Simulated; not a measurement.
## Moving the knobs of a GW run on P (layers cut from the bulk crystal)

Aim: change settings of a G0W0 run on P (layers cut from the bulk crystal) and see what moves.

Program: an electronic-structure code. Level of theory: G0W0 on PBE, plane waves, PAW. Results are calculated unless marked as measured.

In doubt: GW ran without a cut-off Coulomb interaction for the vacuum (step 4), so the values of those runs are not to be relied on.

## 1. The structure

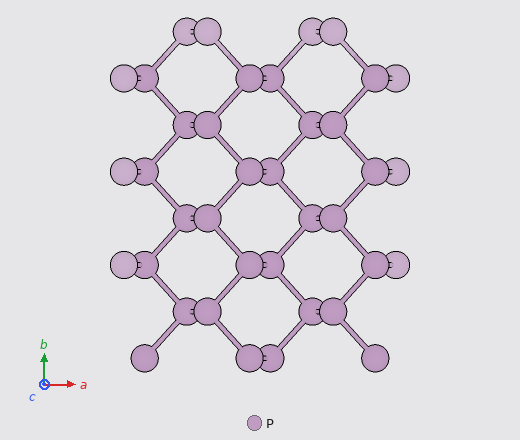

Start, viewed from above; phosphorus pink. 2×3×1 cells are drawn. Some periodic images of atoms are drawn too.

The cell holds 4 atoms: 4 P. Cell: a = 4.440 Å, b = 3.297 Å, c = 27.400 Å, α = 90.0°, β = 90.0°, γ = 90.0°. It derives from P. Vacuum lies along c.

The structure was relaxed with PBE-D3(BJ). The runs that relaxed it are not among those shown. The default PAW set here is soft_1. Its files were made with PBE. The Coulomb interaction is cut off across the vacuum.

## 2. The base run: 4×4×1 mesh, 302 empty bands, screening to 48 eV

G0W0 replaces the xc potential by the self-energy, built once from these orbitals. Only a window of levels is corrected, while the sums run over the empty bands that the input names.

Input file input.yaml:

```yaml
crystal:
  lattice:
    - [4.4396593299, 0.0, 0.0]
    - [0.0, 3.2973472277, 0.0]
    - [0.0, 0.0, 27.4]
  atoms:
    - { symbol: P, position: [0.4175149717, 0.3983795, 0.4612761587] }
    - { symbol: P, position: [0.0824850283, 0.8983795, 0.4612761587] }
    - { symbol: P, position: [0.9175149717, 0.8983795, 0.5387238413] }
    - { symbol: P, position: [0.5824850283, 0.3983795, 0.5387238413] }
  periodic: [true, true, false]
kpoints:
  mp_grid: { grid: [4, 4, 1] }
hamiltonian:
  xc: pbe
  pseudopotentials: { kind: paw, paw: { folder: "./paw" } }
scf:
  occupations: { method: fixed }
gw:
  n_empty_bands: 302
  ecut_chi: 48.0
  qp_bands: [v2, c2]
  qp_kpoints: band_edges
  screening: { model: contour_deformation }
```

The run is started by

```
dft run input.yaml --threads 3 --pin off --max-ram 92160MiB --backend cuda --events-out ev --progress --plain --runs-dir out --devices 1 --max-vram 13GiB
```

Numbers of over 12 decimals in the logs are rounded to 6 here.

The log of the run:

```text
GPUs: using 1 of 1 available (devices: 1).
Engine: dft, x86_64-unknown-linux-gnu
Pseudopotentials: kind: paw
Pseudopotential: P, paw, valence charge 5, recommended cutoff 420 eV (normal), <dir>
Functional definition: PBE
  parameter kappa = 0.804
  parameter beta = 0.066725
  exchange = pbe_x(kappa = kappa, mu = beta*pi^2/3)
  correlation = pbe_c(beta = beta)
device memory: the entry about to start is reckoned to put 1.1 GiB on a device that reports 59.7 GiB free (of which the cap on the GPU budget leaves the run 13.0 GiB)
GPU FFT provider: cuFFT
GPU libraries: cuBLAS 13.8.2, cuFFT 12.4.0, cuSOLVER 12.3.4
Crystal: 4 atoms, lattice volume = 401.111 Å³
Basis set: ecut = 420 eV, 7891 PW (Γ)
Bands: 14, of which v1, the nominal top of the filled ones, is band 10 counted from 1 (9 counted from 0)
Symmetry: 8 space group operations
Space group: Pmna (ITA 53), of the structure as read, at distance tolerance 7.4e-5 Å
k-points: 9 of 16
Non-local potential: P, projectors of the file, l = 0: 2, l = 1: 2, l = 2: 1
PAW form: soft (Blöchl's): semilocal exchange-correlation on the pseudo side does not see the compensation charge
PAW one-centre angular grid: P, 110 points (default); XC on 64 Gauss nodes
Initial density: superposition of atomic densities (neutral atoms: chi_scale 0, normalization atom)
Initial wavefunctions: pseudopotential atomic-orbital guess
GPU buffer pool allocated for 138240 grid points (all kernels)
GPU transforms: local potential and band sums: pruned to the plane-wave sphere, on 30×24×192
Functional: x = pbe(κ = 0.804, μ = 0.219515), c = pbe(β = 0.066725)
SCF iter   1: F=—  HF=-3022.764825 eV  |F-HF|=—  |Δ(HF+E_count)|=         —  Δρ=1.76e-2  dr2=9.13e-1  ethr=3.10e-3  ⟨swp⟩=8.1  Hψ=1002  notcnv=0  defer=18
preconditioner: auto → Resta (q_TF=auto, 1.655 Å⁻¹)  ε∞=1.9  [insulator: Δε(μ)=0.891 eV  Ē_g=8.915 eV  n_scr=28 (ndim 8)  ℏωp=8.3 eV  f_vac=0.742  ε∞_Penn≈1.9  vacuum switching on, ρ_ref=5.8e-3 e/Å³]
SCF iter   2: F=—  HF=-3022.587279 eV  |F-HF|=—  |Δ(HF+E_count)|=   1.78e-1  Δρ=9.07e-3  dr2=2.32e-1  ethr=3.10e-3  ⟨swp⟩=1.3  Hψ=210  notcnv=0  defer=18
SCF iter   3: F=—  HF=-3022.549869 eV  |F-HF|=—  |Δ(HF+E_count)|=   3.74e-2  Δρ=8.52e-4  dr2=3.41e-3  ethr=1.16e-3  ⟨swp⟩=3.4  Hψ=278  notcnv=0  defer=17
SCF iter   4: F=—  HF=-3022.548751 eV  |F-HF|=—  |Δ(HF+E_count)|=   1.12e-3  Δρ=2.92e-4  dr2=6.38e-4  ethr=1.71e-5  ⟨swp⟩=4.3  Hψ=350  notcnv=0  defer=18
SCF iter   5: F=—  HF=-3022.548530 eV  |F-HF|=—  |Δ(HF+E_count)|=   2.21e-4  Δρ=8.99e-5  dr2=7.16e-5  ethr=3.19e-6  ⟨swp⟩=2.8  Hψ=258  notcnv=0  defer=18
SCF iter   6: F=—  HF=-3022.548506 eV  |F-HF|=—  |Δ(HF+E_count)|=   2.48e-5  Δρ=3.87e-5  dr2=1.12e-5  ethr=3.58e-7  ⟨swp⟩=3.3  Hψ=292  notcnv=0  defer=18
[...]
Fermi energy:    -4.906004 eV
--- Per-component energies (eV) ---
  E_band       = -222.273170
  E_kinetic    = 273.574124
  E_local      = -13751.270618  (includes V_loc(G=0)·N_el)
  E_nonlocal   = 130.250818
  E_hartree    = 6699.134176
  E_xc         = -290.340748
  E_vxc        = -242.314349  (∫ρ·V_xc dr)
  E_paw        = -2232.622067  (= ΣΔE_a)
  E_vpaw       = -30.781339  (= ΣTr[D̂ρ^β])
  E_aug_tail   = -0.000001  (compensation charges beyond the density's cutoff)
  E_ewald      = 6148.725814
  E_smearing   = -0.000000  (= −TS)
  E_closure    = 0.000000  (closes the sum)
  Σ components = -3022.548502   (vs F -3022.548502, Δ=0.00e0)
--- Band table (eV; the first three rows and the last of 9) ---
  k-point 0: bands = [... 6 lower, -8.3873, -6.7776, -6.6891, -4.9060, -4.1729, -3.3662, -2.2184, -1.4686]
  k-point 1: bands = [... 6 lower, -8.9596, -7.8753, -6.5986, -5.3799, -3.6625, -3.4701, -1.6520, -1.2998]
  k-point 2: bands = [... 6 lower, -7.6406, -7.6406, -6.9369, -6.9369, -3.6234, -3.6234, -2.9687, -2.9687]
  k-point 8: bands = [... 6 lower, -9.7673, -9.7673, -6.2096, -6.2096, -2.5098, -2.5098, -0.6634, -0.6634]
--- G₀W₀: contour deformation, 7 samples at zero and on the imaginary axis and 1 off it, 16 q-points, 302 empty bands' worth ---
  eigenvalues of the whole cell's RPA ε∞ on this k-mesh (on a slab, of 1 + 4πα/V) = 1.1595, 3.5369, 8.3895; static W/v taken at q = 0 is 0.417865
  gw.qp_kpoints: band_edges: 5 of 9 stored k-points solved, in 1 pass; an edge of the gap read off the rows below is read off those points alone
    valence top: of the k-points left out ik 3 came nearest to being solved in a further pass, in band 10 (counted from 1, as in the quasiparticle table): it holds the edge there only if its correction is more favourable than any solved in that band by at least 0.577 eV; those differ by 0.112 eV
    conduction bottom: of the k-points left out ik 3 came nearest to being solved in a further pass, in band 11 (counted from 1, as in the quasiparticle table): it holds the edge there only if its correction is more favourable than any solved in that band by at least 1.012 eV; those differ by 0.158 eV
    ik  band        ε_KS         Σx   Σc(E_QP)       V_xc       Z   E_QP_lin       E_QP  E_QP is
     0     9     -6.6891   -17.1773     2.0799   -15.0258  0.6594    -6.7614    -6.7608  root
     0    10     -4.9060   -15.2292     1.3673   -13.7549  0.6645    -5.0144    -5.0131  root
     0    11     -4.1729    -7.6208    -3.2452   -11.2801  0.6773    -3.7260    -3.7588  root
     0    12     -3.3662    -7.6794    -4.1384   -12.3457  0.6701    -2.7681    -2.8383  root
     1     9     -6.5986   -15.3145     2.1516   -12.9237  0.6477    -6.8464    -6.8377  root
     1    10     -5.3799   -15.6753     1.5876   -13.9780  0.6593    -5.4910    -5.4896  root
     1    11     -3.6625    -8.0954    -3.7176   -12.2981  0.6723    -3.1247    -3.1775  root
     1    12     -3.4701    -7.5726    -3.5495   -11.5746  0.6731    -2.9752    -3.0176  root
[...]
8     9     -6.2096   -15.5199     2.0645   -13.2432  0.6486    -6.4285    -6.4218  root
     8    10     -6.2096   -15.5199     2.0645   -13.2432  0.6486    -6.4285    -6.4218  root
     8    11     -2.5098    -7.4032    -3.9523   -11.8504  0.6679    -1.9578    -2.0149  root
     8    12     -2.5098    -7.4032    -3.9523   -11.8504  0.6679    -1.9578    -2.0149  root
[key lines of the parts left out:]
SCF converged after 8 iterations
Free energy (F): -3022.548502 eV
```

The job ended after 24 s (1 × NVIDIA H100 80GB HBM3 (shared by 6 runs) with 3 threads of AMD EPYC 7R13 (Zen 3), shared host; peak memory 1.6 GiB).

In the SCF lines HF is the Harris–Foulkes energy and dr2 the Hartree energy of the density residual, in eV; the loop may stop once dr2 is under the threshold and the program's other checks hold. Hψ counts applications of the Hamiltonian.

This step gave:

| Property | Result |
| --- | --- |
| bands summed | 312 |
| plane waves in the screening matrix | 309 |
| q-points in the mesh | 16 |
| G0W0 gap on the mesh | 1.254 eV |
| k of the valence top | 0, 0, 0 |
| k of the conduction bottom | 0, 0, 0 |
| starting gap on the mesh | 0.7331 eV |
| Z at the valence top | 0.6645 |
| Z at the conduction bottom | 0.6773 |
| least direct G0W0 gap on the computed points | 1.254 eV |

The gap on the mesh goes from 0.73 eV to 1.25 eV, a correction of +0.52 eV. Between the two edge states, bare exchange in place of the xc potential would open the gap by 5.13 eV, and correlation takes back 4.61 eV.

## 3. Variant: taller cell

The cell differs from the one that the last finished run ended in (c 27.400 → 39.400 Å).

input.yaml, the sections that differ from step 2:

```yaml
crystal:
  lattice:
    - [4.4396593299, 0.0, 0.0]
    - [0.0, 3.2973472277, 0.0]
    - [0.0, 0.0, 39.4]
  atoms:
    - { symbol: P, position: [0.4175149717, 0.3983795, 0.4730702221] }
    - { symbol: P, position: [0.0824850283, 0.8983795, 0.4730702221] }
    - { symbol: P, position: [0.9175149717, 0.8983795, 0.5269297779] }
    - { symbol: P, position: [0.5824850283, 0.3983795, 0.5269297779] }
  periodic: [true, true, false]
gw:
  n_empty_bands: 435
  ecut_chi: 48.0
  qp_bands: [v2, c2]
  qp_kpoints: band_edges
  screening: { model: contour_deformation }
# kpoints, hamiltonian, scf: as in step 2
```

The log of the run:

```text
GPUs: using 1 of 1 available (devices: 1).
[...]
GPU FFT provider: cuFFT
GPU libraries: cuBLAS 13.8.2, cuFFT 12.4.0, cuSOLVER 12.3.4
Crystal: 4 atoms, lattice volume = 576.780 Å³
Basis set: ecut = 420 eV, 11383 PW (Γ)
Bands: 14, of which v1, the nominal top of the filled ones, is band 10 counted from 1 (9 counted from 0)
Symmetry: 8 space group operations
[...]
k-points: 9 of 16
[...]
GPU buffer pool allocated for 194400 grid points (all kernels)
[...]
SCF iter   1: F=—  HF=-3022.764425 eV  |F-HF|=—  |Δ(HF+E_count)|=         —  Δρ=1.46e-2  dr2=9.13e-1  ethr=3.10e-3  ⟨swp⟩=7.9  Hψ=998  notcnv=0  defer=17
[...]
SCF iter   7: F=-3022.548513 eV  HF=-3022.548513 eV  |F-HF|=1.37e-8  |Δ(HF+E_count)|=   3.19e-7  Δρ=2.83e-6  dr2=4.29e-8  ethr=5.00e-10  ⟨swp⟩=14.9  Hψ=1007  notcnv=0
SCF 1 converged in 7 iterations: F = -3022.548513 eV  dr2 = 4.29e-8
[...]
NSCF: frozen V_eff on 9 k-points, pencils in batches of 32, up to order 56
[...]
NSCF: frozen V_eff on 9 k-points
G₀W₀ screening: q 1/9
[... further progress lines ...]
SCF converged after 7 iterations
Free energy (F): -3022.548513 eV
[...]
Internal energy: -3022.548513 eV  (E = F + TS)
E sigma→0 (E₀):  -3022.548513 eV
Fermi energy:    -4.906068 eV
[...]
--- Band table (eV; the first three rows and the last of 9) ---
  k-point 0: bands = [... 6 lower, -8.3872, -6.7777, -6.6890, -4.9061, -4.1729, -3.3662, -2.2183, -1.4686]
  k-point 1: bands = [... 6 lower, -8.9596, -7.8753, -6.5986, -5.3800, -3.6626, -3.4701, -1.6520, -1.2998]
  k-point 2: bands = [... 6 lower, -7.6406, -7.6406, -6.9370, -6.9370, -3.6234, -3.6234, -2.9688, -2.9688]
  k-point 8: bands = [... 6 lower, -9.7673, -9.7673, -6.2096, -6.2096, -2.5098, -2.5098, -0.6635, -0.6635]
[...]
bands read: the sum over 445 bands ends inside a degenerate multiplet in 5 slots, whose members it reads at an even weight; the widest, k=2: bands 445 to 446 (counted from 1) at 1/2 each
[...]
0     9     -6.6890   -17.1773     2.0771   -15.0257  0.6594    -6.7642    -6.7635  root
     0    10     -4.9061   -15.2293     1.3646   -13.7549  0.6644    -5.0173    -5.0158  root
     0    11     -4.1729    -7.6207    -3.2481   -11.2800  0.6773    -3.7294    -3.7617  root
     0    12     -3.3662    -7.6793    -4.1406   -12.3457  0.6700    -2.7711    -2.8404  root
     1     9     -6.5986   -15.3145     2.1495   -12.9237  0.6476    -6.8488    -6.8400  root
     1    10     -5.3800   -15.6754     1.5848   -13.9781  0.6593    -5.4940    -5.4925  root
     1    11     -3.6626    -8.0954    -3.7197   -12.2981  0.6722    -3.1276    -3.1796  root
     1    12     -3.4701    -7.5726    -3.5524   -11.5745  0.6730    -2.9789    -3.0206  root
[...]
8     9     -6.2096   -15.5199     2.0619   -13.2432  0.6486    -6.4314    -6.4245  root
     8    10     -6.2096   -15.5199     2.0619   -13.2432  0.6486    -6.4314    -6.4245  root
     8    11     -2.5098    -7.4032    -3.9554   -11.8504  0.6677    -1.9619    -2.0179  root
     8    12     -2.5098    -7.4032    -3.9554   -11.8504  0.6677    -1.9619    -2.0179  root
```

Wall time 33 s (1 × NVIDIA H100 80GB HBM3 (shared by 6 runs) with 3 threads); peak memory 2.3 GiB; 36 s of CPU time.

The G0W0 gap on the mesh is 1.254 eV.

Against the base:

```csv
setting,base,variant
empty bands,302,435
cell height (Å),27.4,39.4
```

```csv
quantity,variant,base
starting gap on the mesh,0.733,0.733
G0W0 gap on the mesh,1.254,1.254
least direct G0W0 gap on the computed points,1.254,1.254
Z at the valence top,0.664,0.665
Z at the conduction bottom,0.677,0.677
```

## 4. Variant: repeated sheets, Coulomb interaction not cut

The cell differs from the one that the last finished run ended in (c 39.400 → 18.100 Å).

input.yaml, the sections that differ from step 3:

```yaml
crystal:
  lattice:
    - [4.4396593299, 0.0, 0.0]
    - [0.0, 3.2973472277, 0.0]
    - [0.0, 0.0, 18.1]
  atoms:
    - { symbol: P, position: [0.4175149717, 0.3983795, 0.4413793784] }
    - { symbol: P, position: [0.0824850283, 0.8983795, 0.4413793784] }
    - { symbol: P, position: [0.9175149717, 0.8983795, 0.5586206216] }
    - { symbol: P, position: [0.5824850283, 0.3983795, 0.5586206216] }
  periodic: [true, true, true]
gw:
  n_empty_bands: 200
  ecut_chi: 48.0
  qp_bands: [v2, c2]
  qp_kpoints: band_edges
  screening: { model: contour_deformation }
# kpoints, hamiltonian, scf: as in step 3
```

The log of the run:

```text
GPUs: using 1 of 1 available (devices: 1).
[...]
GPU FFT provider: cuFFT
GPU libraries: cuBLAS 13.8.2, cuFFT 12.4.0, cuSOLVER 12.3.4
Crystal: 4 atoms, lattice volume = 264.968 Å³
Basis set: ecut = 420 eV, 5213 PW (Γ)
Bands: 14, of which v1, the nominal top of the filled ones, is band 10 counted from 1 (9 counted from 0)
Symmetry: 8 space group operations
[...]
k-points: 9 of 16
[...]
GPU buffer pool allocated for 90000 grid points (all kernels)
[...]
SCF iter   1: F=—  HF=-3022.765450 eV  |F-HF|=—  |Δ(HF+E_count)|=         —  Δρ=2.16e-2  dr2=9.18e-1  ethr=3.10e-3  ⟨swp⟩=6.6  Hψ=876  notcnv=0  defer=16
[...]
SCF iter   7: F=-3022.548343 eV  HF=-3022.548343 eV  |F-HF|=1.24e-8  |Δ(HF+E_count)|=   2.35e-7  Δρ=3.31e-6  dr2=4.04e-8  ethr=5.00e-10  ⟨swp⟩=7.6  Hψ=828  notcnv=0
SCF 1 converged in 7 iterations: F = -3022.548343 eV  dr2 = 4.04e-8
[...]
G₀W₀ screening: q 1/9
[... further progress lines ...]
SCF converged after 7 iterations
Free energy (F): -3022.548343 eV
[...]
Internal energy: -3022.548343 eV  (E = F + TS)
E sigma→0 (E₀):  -3022.548343 eV
Fermi energy:    -1.454883 eV
[...]
--- Band table (eV; the first three rows and the last of 9) ---
  k-point 0: bands = [... 6 lower, -4.9360, -3.3265, -3.2378, -1.4549, -0.7217, 0.0850, 1.2329, 1.9826]
  k-point 1: bands = [... 6 lower, -5.5084, -4.4241, -3.1474, -1.9288, -0.2113, -0.0189, 1.7992, 2.1514]
  k-point 2: bands = [... 6 lower, -4.1894, -4.1894, -3.4858, -3.4858, -0.1722, -0.1722, 0.4824, 0.4824]
  k-point 8: bands = [... 6 lower, -6.3161, -6.3161, -2.7584, -2.7584, 0.9414, 0.9414, 2.7878, 2.7878]
[...]
0     9     -3.2378   -17.1974     2.1506   -15.0258  0.6676    -3.2589    -3.2588  root
     0    10     -1.4549   -15.2771     1.4494   -13.7550  0.6727    -1.5282    -1.5276  root
     0    11     -0.7217    -7.5674    -3.2911   -11.2805  0.6856    -0.2697    -0.2996  root
     0    12      0.0850    -7.6766    -4.1433   -12.3456  0.6787     0.6709     0.6107  root
     1     9     -3.1474   -15.3562     2.2252   -12.9237  0.6557    -3.3601    -3.3547  root
     1    10     -1.9288   -15.7285     1.6720   -13.9781  0.6674    -2.0078    -2.0072  root
     1    11     -0.2113    -8.0908    -3.7264   -12.2981  0.6810     0.3141     0.2695  root
     1    12     -0.0189    -7.5194    -3.5943   -11.5750  0.6813     0.4815     0.4424  root
[...]
8     9     -2.7584   -15.5722     2.1445   -13.2432  0.6565    -2.9473    -2.9429  root
     8    10     -2.7584   -15.5722     2.1445   -13.2432  0.6565    -2.9473    -2.9429  root
     8    11      0.9414    -7.3629    -3.9854   -11.8505  0.6763     1.4958     1.4435  root
     8    12      0.9414    -7.3629    -3.9854   -11.8505  0.6763     1.4958     1.4435  root
```

It took 16 s on 1 × NVIDIA H100 80GB HBM3 (shared by 6 runs) with 3 threads; peak memory 1.3 GiB.

Against the base:

```csv
setting,base,variant
empty bands,302,200
cell height (Å),27.4,18.1
Coulomb cut-off,across the vacuum,none
```

```csv
quantity,variant,base
starting gap on the mesh,0.733,0.733
G0W0 gap on the mesh,1.228,1.254
least direct G0W0 gap on the computed points,1.228,1.254
Z at the valence top,0.673,0.665
Z at the conduction bottom,0.686,0.677
```

## 5. Summary of results

```
base                                         : 1.25 eV, 24 s
taller cell                                  : 1.25 eV, 33 s
repeated sheets, Coulomb interaction not cut : 1.23 eV, 16 s
```

In words: Taller cell: the gap moves by +0.00 eV. The variant differs from the base in empty bands and cell height together, so the change can't be laid to one of them. Repeated sheets, Coulomb interaction not cut: the gap moves by −0.03 eV; such settings are too crude to quote. The variant differs from the base in empty bands, cell height and Coulomb cut-off together, so the change can't be laid to one of them. All runs here use a coarse mesh and modest cutoffs; they test settings and are not final values. The mesh in the plane is coarse for a sheet; gap and any exciton binding can still move on denser ones.

[Paths, hosts, dates, memory and timing lines, banners, echoed tables and standing remarks are left out of the program output.]

[Logs are printed without paths, hosts, clocks, repeated set-up lines and the standing remarks that a program may print on its own settings, such as how far it seeks lower states.]

[Runs of the session that timed out or met a known fault of the program may be left out.]

[Cells called generated may have been cut or substituted from an entry of the Crystallography Open Database or the Materials Project.]

[Hosts, paths, dates, database ids (printed as entryN), source tags and the programs' standing remarks are cut or masked in the printed files.]
